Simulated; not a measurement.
# Charge state +3 of Si_i (4-fold void) in Si3N4 (P6_3/m)

How does the lattice of Si3N4 (P6_3/m) respond to Si_i (4-fold void) at charge +3, and which states lie at the filling edge? The model is a cell of 126 host atoms with 1 Si put in.

Main program and level: unnamed code; plane-wave PAW DFT, PBEsol; relaxation and single points of a defect supercell at fixed charge in a uniform background.

### 1. Starting point

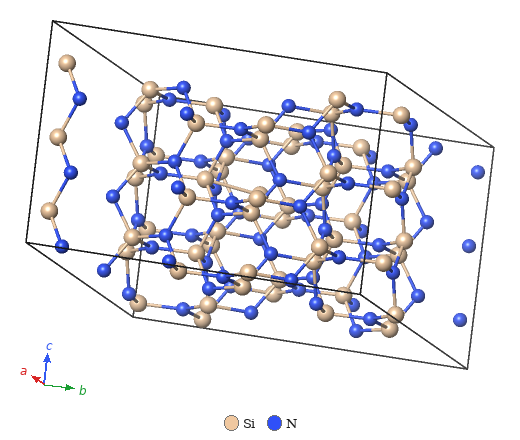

The starting structure, seen from a free direction (silicon light orange, nitrogen blue). Bonds to atoms that aren't drawn are left out. Some periodic images of atoms are drawn too.

The cell holds 127 atoms: 55 Si and 72 N. Its edges and angles: a = 13.206 Å, b = 13.206 Å, c = 8.731 Å, α = 90.0°, β = 90.0°, γ = 120.0°. It derives from Si3N4 (space group P6_3/m). Nearest the centre at fractional (0.354, 0.639, 0.218): Si127 at 0.00 Å, N25 at 2.21 Å, Si2 at 2.21 Å, N29 at 2.21 Å, N35 at 2.21 Å, N71 at 2.54 Å, Si5 at 2.58 Å, Si11 at 2.85 Å. The cell carries charge +3.

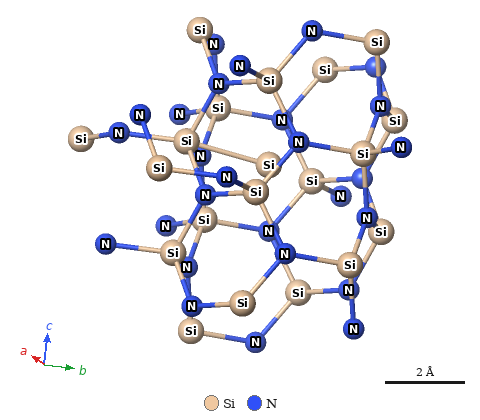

The atoms within 5 Å of the centre.

Screening for the image-charge correction: ε∞ = (4.29, 4.29, 4.37), ε0 = (8.29, 8.29, 8.25), from a response run on this crystal (DFPT, PBEsol) at that run's own cell.

The cell's shortest repeat is 8.7 Å.

Spin is on, and the cell's moment is fixed at 1 μB.

### 2. Geometry, PBEsol

Each atom starts 0.05 Å or so off its site in a random direction. Forces are taken at one point at (¼, ¼, ¼). The cell holds 3 electrons fewer than the neutral one, with a uniform background that keeps it neutral on the whole. The electron count is odd, so at least one spin is unpaired; this run locks the moment at 1 μB.

Contents of qp3_M1.relax/input.yaml:

```yaml
crystal:
  lattice:
    - [11.43668588, 6.60297367, 0.0]
    - [-11.43668588, 6.60297367, 0.0]
    - [0.0, 0.0, 8.73076733]
  atoms:
    - { symbol: Si, position: [0.01950046, 0.80655545, 0.25] }
    - { symbol: Si, position: [0.3528338, 0.47322211, 0.25] }
    - { symbol: Si, position: [0.68616713, 0.13988878, 0.25] }
    - { symbol: Si, position: [0.21294502, 0.01950046, 0.08333333] }
    - { symbol: Si, position: [0.54627835, 0.68616713, 0.08333333] }
    - { symbol: Si, position: [0.87961168, 0.3528338, 0.08333333] }
    - { symbol: Si, position: [0.13988878, 0.45372165, 0.08333333] }
    - { symbol: Si, position: [0.47322211, 0.12038832, 0.08333333] }
    - { symbol: Si, position: [0.80655545, 0.78705498, 0.08333333] }
    - { symbol: Si, position: [0.19344455, 0.21294502, 0.25] }
    - { symbol: Si, position: [0.52677789, 0.87961168, 0.25] }
    - { symbol: Si, position: [0.86011122, 0.54627835, 0.25] }
    - { symbol: Si, position: [0.12038832, 0.6471662, 0.25] }
    - { symbol: Si, position: [0.45372165, 0.31383287, 0.25] }
    - { symbol: Si, position: [0.78705498, 0.98049954, 0.25] }
    - { symbol: Si, position: [0.31383287, 0.86011122, 0.08333333] }
    - { symbol: Si, position: [0.6471662, 0.52677789, 0.08333333] }
    - { symbol: Si, position: [0.98049954, 0.19344455, 0.08333333] }
    - { symbol: "N", position: [0.0, 0.66666667, 0.25] }
    - { symbol: "N", position: [0.33333333, 0.33333333, 0.25] }
    - { symbol: "N", position: [0.66666667, 0.0, 0.25] }
    - { symbol: "N", position: [0.0, 0.33333333, 0.08333333] }
    - { symbol: "N", position: [0.33333333, 0.0, 0.08333333] }
    - { symbol: "N", position: [0.66666667, 0.66666667, 0.08333333] }
    - { symbol: "N", position: [0.21345843, 0.45653274, 0.25] }
    - { symbol: "N", position: [0.54679176, 0.12319941, 0.25] }
    - { symbol: "N", position: [0.8801251, 0.78986608, 0.25] }
    - { symbol: "N", position: [0.09025902, 0.8801251, 0.08333333] }
    - { symbol: "N", position: [0.42359235, 0.54679176, 0.08333333] }
    - { symbol: "N", position: [0.75692569, 0.21345843, 0.08333333] }
    - { symbol: "N", position: [0.12319941, 0.57640765, 0.08333333] }
    - { symbol: "N", position: [0.45653274, 0.24307431, 0.08333333] }
    - { symbol: "N", position: [0.78986608, 0.90974098, 0.08333333] }
    - { symbol: "N", position: [0.21013392, 0.09025902, 0.25] }
    - { symbol: "N", position: [0.54346726, 0.75692569, 0.25] }
    - { symbol: "N", position: [0.87680059, 0.42359235, 0.25] }
    - { symbol: "N", position: [0.1198749, 0.21013392, 0.08333333] }
    - { symbol: "N", position: [0.45320824, 0.87680059, 0.08333333] }
    - { symbol: "N", position: [0.78654157, 0.54346726, 0.08333333] }
    - { symbol: "N", position: [0.24307431, 0.78654157, 0.25] }
    - { symbol: "N", position: [0.57640765, 0.45320824, 0.25] }
    - { symbol: "N", position: [0.90974098, 0.1198749, 0.25] }
    - { symbol: Si, position: [0.01950046, 0.80655545, 0.58333333] }
    - { symbol: Si, position: [0.3528338, 0.47322211, 0.58333333] }
    - { symbol: Si, position: [0.68616713, 0.13988878, 0.58333333] }
    - { symbol: Si, position: [0.21294502, 0.01950046, 0.41666667] }
    - { symbol: Si, position: [0.54627835, 0.68616713, 0.41666667] }
    - { symbol: Si, position: [0.87961168, 0.3528338, 0.41666667] }
    - { symbol: Si, position: [0.13988878, 0.45372165, 0.41666667] }
    - { symbol: Si, position: [0.47322211, 0.12038832, 0.41666667] }
    - { symbol: Si, position: [0.80655545, 0.78705498, 0.41666667] }
    - { symbol: Si, position: [0.19344455, 0.21294502, 0.58333333] }
    - { symbol: Si, position: [0.52677789, 0.87961168, 0.58333333] }
    - { symbol: Si, position: [0.86011122, 0.54627835, 0.58333333] }
    - { symbol: Si, position: [0.12038832, 0.6471662, 0.58333333] }
    - { symbol: Si, position: [0.45372165, 0.31383287, 0.58333333] }
    - { symbol: Si, position: [0.78705498, 0.98049954, 0.58333333] }
    - { symbol: Si, position: [0.31383287, 0.86011122, 0.41666667] }
    - { symbol: Si, position: [0.6471662, 0.52677789, 0.41666667] }
    - { symbol: Si, position: [0.98049954, 0.19344455, 0.41666667] }
    - { symbol: "N", position: [0.0, 0.66666667, 0.58333333] }
    - { symbol: "N", position: [0.33333333, 0.33333333, 0.58333333] }
    - { symbol: "N", position: [0.66666667, 0.0, 0.58333333] }
    - { symbol: "N", position: [0.0, 0.33333333, 0.41666667] }
    - { symbol: "N", position: [0.33333333, 0.0, 0.41666667] }
    - { symbol: "N", position: [0.66666667, 0.66666667, 0.41666667] }
    - { symbol: "N", position: [0.21345843, 0.45653274, 0.58333333] }
    - { symbol: "N", position: [0.54679176, 0.12319941, 0.58333333] }
    - { symbol: "N", position: [0.8801251, 0.78986608, 0.58333333] }
    - { symbol: "N", position: [0.09025902, 0.8801251, 0.41666667] }
    - { symbol: "N", position: [0.42359235, 0.54679176, 0.41666667] }
    - { symbol: "N", position: [0.75692569, 0.21345843, 0.41666667] }
    - { symbol: "N", position: [0.12319941, 0.57640765, 0.41666667] }
    - { symbol: "N", position: [0.45653274, 0.24307431, 0.41666667] }
    - { symbol: "N", position: [0.78986608, 0.90974098, 0.41666667] }
    - { symbol: "N", position: [0.21013392, 0.09025902, 0.58333333] }
    - { symbol: "N", position: [0.54346726, 0.75692569, 0.58333333] }
    - { symbol: "N", position: [0.87680059, 0.42359235, 0.58333333] }
    - { symbol: "N", position: [0.1198749, 0.21013392, 0.41666667] }
    - { symbol: "N", position: [0.45320824, 0.87680059, 0.41666667] }
    - { symbol: "N", position: [0.78654157, 0.54346726, 0.41666667] }
    - { symbol: "N", position: [0.24307431, 0.78654157, 0.58333333] }
    - { symbol: "N", position: [0.57640765, 0.45320824, 0.58333333] }
    - { symbol: "N", position: [0.90974098, 0.1198749, 0.58333333] }
    - { symbol: Si, position: [0.01950046, 0.80655545, 0.91666667] }
    - { symbol: Si, position: [0.3528338, 0.47322211, 0.91666667] }
    - { symbol: Si, position: [0.68616713, 0.13988878, 0.91666667] }
    - { symbol: Si, position: [0.21294502, 0.01950046, 0.75] }
    - { symbol: Si, position: [0.54627835, 0.68616713, 0.75] }
    - { symbol: Si, position: [0.87961168, 0.3528338, 0.75] }
    - { symbol: Si, position: [0.13988878, 0.45372165, 0.75] }
    - { symbol: Si, position: [0.47322211, 0.12038832, 0.75] }
    - { symbol: Si, position: [0.80655545, 0.78705498, 0.75] }
    - { symbol: Si, position: [0.19344455, 0.21294502, 0.91666667] }
    - { symbol: Si, position: [0.52677789, 0.87961168, 0.91666667] }
    - { symbol: Si, position: [0.86011122, 0.54627835, 0.91666667] }
    - { symbol: Si, position: [0.12038832, 0.6471662, 0.91666667] }
    - { symbol: Si, position: [0.45372165, 0.31383287, 0.91666667] }
    - { symbol: Si, position: [0.78705498, 0.98049954, 0.91666667] }
    - { symbol: Si, position: [0.31383287, 0.86011122, 0.75] }
    - { symbol: Si, position: [0.6471662, 0.52677789, 0.75] }
    - { symbol: Si, position: [0.98049954, 0.19344455, 0.75] }
    - { symbol: "N", position: [0.0, 0.66666667, 0.91666667] }
    - { symbol: "N", position: [0.33333333, 0.33333333, 0.91666667] }
    - { symbol: "N", position: [0.66666667, 0.0, 0.91666667] }
    - { symbol: "N", position: [0.0, 0.33333333, 0.75] }
    - { symbol: "N", position: [0.33333333, 0.0, 0.75] }
    - { symbol: "N", position: [0.66666667, 0.66666667, 0.75] }
    - { symbol: "N", position: [0.21345843, 0.45653274, 0.91666667] }
    - { symbol: "N", position: [0.54679176, 0.12319941, 0.91666667] }
    - { symbol: "N", position: [0.8801251, 0.78986608, 0.91666667] }
    - { symbol: "N", position: [0.09025902, 0.8801251, 0.75] }
    - { symbol: "N", position: [0.42359235, 0.54679176, 0.75] }
    - { symbol: "N", position: [0.75692569, 0.21345843, 0.75] }
    - { symbol: "N", position: [0.12319941, 0.57640765, 0.75] }
    - { symbol: "N", position: [0.45653274, 0.24307431, 0.75] }
    - { symbol: "N", position: [0.78986608, 0.90974098, 0.75] }
    - { symbol: "N", position: [0.21013392, 0.09025902, 0.91666667] }
    - { symbol: "N", position: [0.54346726, 0.75692569, 0.91666667] }
    - { symbol: "N", position: [0.87680059, 0.42359235, 0.91666667] }
    - { symbol: "N", position: [0.1198749, 0.21013392, 0.75] }
    - { symbol: "N", position: [0.45320824, 0.87680059, 0.75] }
    - { symbol: "N", position: [0.78654157, 0.54346726, 0.75] }
    - { symbol: "N", position: [0.24307431, 0.78654157, 0.91666667] }
    - { symbol: "N", position: [0.57640765, 0.45320824, 0.91666667] }
    - { symbol: "N", position: [0.90974098, 0.1198749, 0.91666667] }
    - { symbol: Si, position: [0.353657, 0.639349, 0.218405] }
  host:
    repeats: [1, 1, 3]
    atoms:
      - { symbol: Si, position: [0.01950046, 0.80655545, 0.75] }
      - { symbol: Si, position: [0.3528338, 0.47322211, 0.75] }
      # ... 40 more atoms of the perfect host
total_charge: 3
basis:
  ecutwfc: 420
  xc_grid: 2
hamiltonian:
  xc: pbesol
  pseudopotentials: { kind: paw, paw: { folder: soft_1 }, xc_functional: pbe }
kpoints:
  mp_grid: { grid: [1, 1, 1], shift: [0.25, 0.25, 0.25] }
magnetization:
  spin_polarized: true
  initial_magnetization: 1
  spin_locking: { lock_magnetization: hard }
scf:
  occupations: { method: fixed }
  max_iter: 80
output:
  forces: true
  charged_corrections:
    epsilon: [4.29, 4.29, 4.37]
    static_epsilon: [8.29, 8.29, 8.25]
    defect_position: [0.353657, 0.639349, 0.218405]
relax:
  f_tol: 0.02
  max_steps: 80
  random_displacement: { amplitude: 0.05, seed: 1339 }
checkpoint:
  write: "../qp3_M1.relax.run"
  compress: false
  write_wavefunctions: true
  write_every: 100000
```

Command:

```
$ dft run input.yaml --threads 8 --pin off --max-ram 15073MiB --backend cpu --events-out ev --progress --plain --runs-dir out
```

Numbers of over 12 decimals in the logs are rounded to 6 here.

Log:

```text
[... repeated set-up lines and file paths are left out, and long positions are rounded to six places ...]
Engine: dft, aarch64-unknown-linux-gnu
Pseudopotentials: kind: paw
Pseudopotential: Si, paw, valence charge 4, recommended cutoff 420 eV (normal), soft_1/Si.paw
Pseudopotential: N, paw, valence charge 5, recommended cutoff 420 eV (normal), soft_1/N.paw
Functional definition: PBEsol
  exchange = pbesol_x
  correlation = pbesol_c
Crystal: 127 atoms, lattice volume = 1318.628 Å³
Basis set: ecut = 420 eV, 25805 PW (Γ), exchange–correlation on 180×180×120 points (8 copies of the dense FFT grid, shifted against one another)
Bands: 416, of which v1, the nominal top of the filled ones, is band 289 counted from 1 (288 counted from 0)
Symmetry: 1 space group operations
k-points: 1
Non-local potential: Si, projectors of the file, l = 0: 2, l = 1: 2, l = 2: 1
Non-local potential: N, projectors of the file, l = 0: 2, l = 1: 2, l = 2: 1
PAW form: soft (Blöchl's): semilocal exchange-correlation on the pseudo side does not see the compensation charge
PAW frozen core: Si, regenerated for the run's functional, and the local potential with it (the file was generated under x = pbe(κ = 0.804, μ = 0.219515), c = pbe(β = 0.066725))
PAW frozen core: N, regenerated for the run's functional, and the local potential with it (the file was generated under x = pbe(κ = 0.804, μ = 0.219515), c = pbe(β = 0.066725))
PAW one-centre angular grid: Si, 110 points (default); XC on 64 Gauss nodes
PAW one-centre angular grid: N, 110 points (default); XC on 64 Gauss nodes
Initial density: superposition of atomic densities (chi_scale 0.1, normalization cell, long waves kept (reshape's long-wave potential 0.21 eV rms))
Starting moments: Σ|m| = 1 μB on 127 of 127 sites
Initial wavefunctions: pseudopotential atomic-orbital guess
Functional: x = pbesol(κ = 0.804, μ = 0.123457), c = pbesol(β = 0.046)
SCF iter   1: F=—  HF=-61705.669230 eV  |F-HF|=—  |Δ(HF+E_count)|=         —  Δρ=7.68e-2 (↑7.65e-2 ↓7.68e-2)  dr2=3.34e2  dr2_m=1.07e-1  M=1.000 μB ∫|m|=1.027 μB  β_m=0.30  ethr=3.10e-3  ⟨swp⟩=6.0  Hψ=3300  notcnv=0  defer=250
preconditioner: auto → Resta (q_TF=auto, 2.377 Å⁻¹)  ε∞=3.6  [insulator: Δε(μ)=0.650 eV  Ē_g=15.314 eV  n_scr=282 (ndim 8)  ℏωp=24.6 eV  f_vac=0.008  ε∞_Penn≈3.6]
spin=Collinear: Resta preconditioning applied to the charge; magnetization (m = ρ↑ − ρ↓) channel mixes plain (no charge-response kernel on spin).
SCF iter   2: F=—  HF=-61626.006345 eV  |F-HF|=—  |Δ(HF+E_count)|=    7.97e1  Δρ=3.85e-2 (↑3.85e-2 ↓3.83e-2)  dr2=7.95e1  dr2_m=5.98e-2  M=1.000 μB ∫|m|=1.038 μB  β_m=0.43  ethr=3.10e-3  ⟨swp⟩=3.0  Hψ=1435  notcnv=0  defer=251
SCF iter   3: F=—  HF=-61603.725576 eV  |F-HF|=—  |Δ(HF+E_count)|=    2.23e1  Δρ=1.60e-2 (↑1.47e-2 ↓1.60e-2)  dr2=7.63e0  dr2_m=9.43e-2  M=1.000 μB ∫|m|=1.101 μB  β_m=0.60  ethr=3.10e-3  ⟨swp⟩=3.0  Hψ=1172  notcnv=0  defer=251
SCF iter   4: F=—  HF=-61603.369336 eV  |F-HF|=—  |Δ(HF+E_count)|=   3.56e-1  Δρ=1.26e-2 (↑6.22e-3 ↓1.26e-2)  dr2=6.78e0  dr2_m=2.46e-1  M=1.000 μB ∫|m|=1.170 μB  β_m=0.54  ethr=1.32e-3  ⟨swp⟩=2.5  Hψ=1288  notcnv=0  defer=251
SCF iter   5: F=—  HF=-61602.562265 eV  |F-HF|=—  |Δ(HF+E_count)|=   8.07e-1  Δρ=5.97e-3 (↑2.09e-3 ↓5.97e-3)  dr2=1.36e0  dr2_m=7.87e-2  M=1.000 μB ∫|m|=1.134 μB  β_m=0.51  ethr=1.18e-3  ⟨swp⟩=2.0  Hψ=901  notcnv=0  defer=249
SCF iter   6: F=—  HF=-61602.468732 eV  |F-HF|=—  |Δ(HF+E_count)|=   9.35e-2  Δρ=3.38e-3 (↑1.37e-3 ↓3.38e-3)  dr2=4.58e-1  dr2_m=2.77e-2  M=1.000 μB ∫|m|=1.105 μB  β_m=0.51  ethr=2.36e-4  ⟨swp⟩=2.0  Hψ=1053  notcnv=0  defer=251
SCF iter   7: F=—  HF=-61602.476863 eV  |F-HF|=—  |Δ(HF+E_count)|=   8.13e-3  Δρ=3.56e-3 (↑7.44e-4 ↓3.56e-3)  dr2=5.45e-1  dr2_m=3.36e-2  M=1.000 μB ∫|m|=1.106 μB  β_m=0.52  ethr=7.94e-5  ⟨swp⟩=2.5  Hψ=831  notcnv=0  defer=251
[...]
SCF converged after 7 iterations
Stability checked in part: among states of this total moment the steps that led to this state did not find it unstable. No probe was made; neither looks for a lower state of another moment (fixed_total_moment; see scf.lower_state_search)
Magnetization: 1.0000 μB (289.0000 up, 288.0000 down)
Absolute magnetization: 1.0815 μB (∫|ρ↑−ρ↓|, with the PAW one-centre terms)
Spin contamination: 0.0021 ħ² per cell (⟨S²⟩ above its minimum at these occupations)
Per-site moments (μB) at R_I (Å): [(-7.254581884870987e-5, 0.715042), (0.000123656, 0.688049), (1.853072075535041e-5, 0.714847), [... 124 left out ...]
Free energy (F): -61609.661715 eV
Harris-Foulkes:  -61609.661715 eV  (|F-HF|=2.91e-10)
Internal energy: -61609.661715 eV  (E = F + TS)
E sigma→0 (E₀):  -61609.661715 eV
Fermi energy:    8.093744 (↑ 8.089019, ↓ 8.093744) eV
--- Per-component energies (eV) ---
  E_band       = 557.855199
  E_kinetic    = 11942.005423
  E_local      = -17950.635381  (includes V_loc(G=0)·N_el)
  E_nonlocal   = 3685.934181
  E_hartree    = 6308.288469
  E_xc         = -7400.667430
  E_vxc        = -8141.739698  (∫ρ·V_xc dr)
  E_paw        = -36287.594367  (= ΣΔE_a)
  E_vpaw       = -1594.351251  (= ΣTr[D̂ρ^β])
  E_aug_tail   = 0.064481  (compensation charges beyond the density's cutoff)
  E_ewald      = -21910.816044
  E_core_change = 3.758953  (= ΣΔE_core)
  E_smearing   = -0.000000  (= −TS)
  E_closure    = 0.000000  (closes the sum)
  E_deformation_potential = 49.406051  (in the stress; not in F)
  Σ components = -61609.661715   (vs F -61609.661715, Δ=0.00e0)
--- Forces (eV/Å), atoms counted from 1 ---
  atom   1  Si     0.00248497     0.00146731     0.00112925
  atom   2  Si    -0.01528985     0.00166792    -0.00615171
  [... 2 atoms left out ...]
  atom   5  Si    -0.01038936    -0.00769513     0.00357294
  [... 1 atom left out ...]
  atom   7  Si    -0.00789161     0.01759664     0.00581259
  [... 3 atoms left out ...]
  atom  11  Si    -0.00135537    -0.01791192    -0.00977183
  [... 13 atoms left out ...]
  atom  25  N      0.00307361    -0.00172304     0.00430047
  [... 3 atoms left out ...]
  atom  29  N      0.00803875     0.00325381     0.00405179
  [... 5 atoms left out ...]
  atom  35  N      0.00105252     0.00136572     0.00292205
  [... 11 atoms left out ...]
  atom  47  Si    -0.00808702    -0.00470497    -0.00732717
  [... 23 atoms left out ...]
  atom  71  N      0.00063420     0.00079884     0.00290135
  [... 55 atoms left out ...]
  atom 127  Si    -0.00910897     0.00026822    -0.00461015
  max |Σ_I F_I| component: 1.62e-5 eV/Å
--- Charged-cell corrections in eV (Makov–Payne, q = +3.000 e, ε = [8.290, 8.290, 8.250]) ---
  F (periodic)     = -61609.661715  (uncorrected; the corrections below are reported, never added to it)
  E_corr1          = +1.964605  (monopole, q²α_M/2ε̄L, of the cell on which ε is isotropic)
  F Makov-Payne    = -61607.697110  (F + E_corr1; no measured alignment; for a localised charge, not one spread in a band: unchecked)
  no potential alignment in this run, which stands beside a crystal: run the host's input off dft write-host-input, and read the two finished runs by dft place-levels (neither reads a slab, a wire or a sheet, whose cell leaves a vacuum)
--- Band table (eV) ---
  k-point 0 ↑: bands = ["-10.2765", "-9.6296", "-9.4780", "-9.3061", [... 408 left out ...] "17.2693", "17.3040", "17.3270", "17.3539"]
  k-point 0 ↓: bands = ["-10.2243", "-9.6098", "-9.4594", "-9.2930", [... 408 left out ...] "17.2787", "17.3086", "17.3333", "17.3584"]
--- Relaxed structure (11 steps of the walk, 10 accepted, 0 SCFs on fresh bases) ---
  F+E_penalty+E_count = -61609.66171525 eV   max|allowed force component| = 1.904e-2 eV/Å
  atoms:
    - { symbol: Si, position: [0.019987, 0.807353, 0.250912] }
    - { symbol: Si, position: [0.358961, 0.465096, 0.258102] }
    [... 2 atoms left out ...]
    - { symbol: Si, position: [0.558817, 0.693622, 0.078275] }
    [... 1 atom left out ...]
    - { symbol: Si, position: [0.135506, 0.449085, 0.079249] }
    [... 3 atoms left out ...]
    - { symbol: Si, position: [0.527686, 0.887950, 0.253149] }
    [... 13 atoms left out ...]
    - { symbol: N, position: [0.228195, 0.477152, 0.248128] }
    [... 3 atoms left out ...]
    - { symbol: N, position: [0.416687, 0.558421, 0.088955] }
    [... 5 atoms left out ...]
    - { symbol: N, position: [0.521823, 0.746493, 0.247946] }
    [... 11 atoms left out ...]
    - { symbol: Si, position: [0.546718, 0.685204, 0.421623] }
    [... 23 atoms left out ...]
    - { symbol: N, position: [0.424229, 0.545917, 0.419360] }
    [... 55 atoms left out ...]
    - { symbol: Si, position: [0.346599, 0.647879, 0.172486] }
```

Elapsed: 6.5 min, on 8 threads of Arm Neoverse V2, shared host; peak memory 5.6 GiB; 50 min of CPU time.

(Continued in part 2 of 2.)

[Logs are printed without paths, hosts, clocks, repeated set-up lines and the standing remarks that a program may print on its own settings, such as how far it seeks lower states.]

[Hosts, paths, dates, database ids (printed as entryN), source tags and the programs' standing remarks are cut or masked in the printed files.]

[A defect's name tells the site on which it was built; relaxed atoms can leave that site.]

[For some hosts the program warned that the k-mesh of the response run may be too coarse for force constants and the static dielectric constant; such warnings are not shown here.]
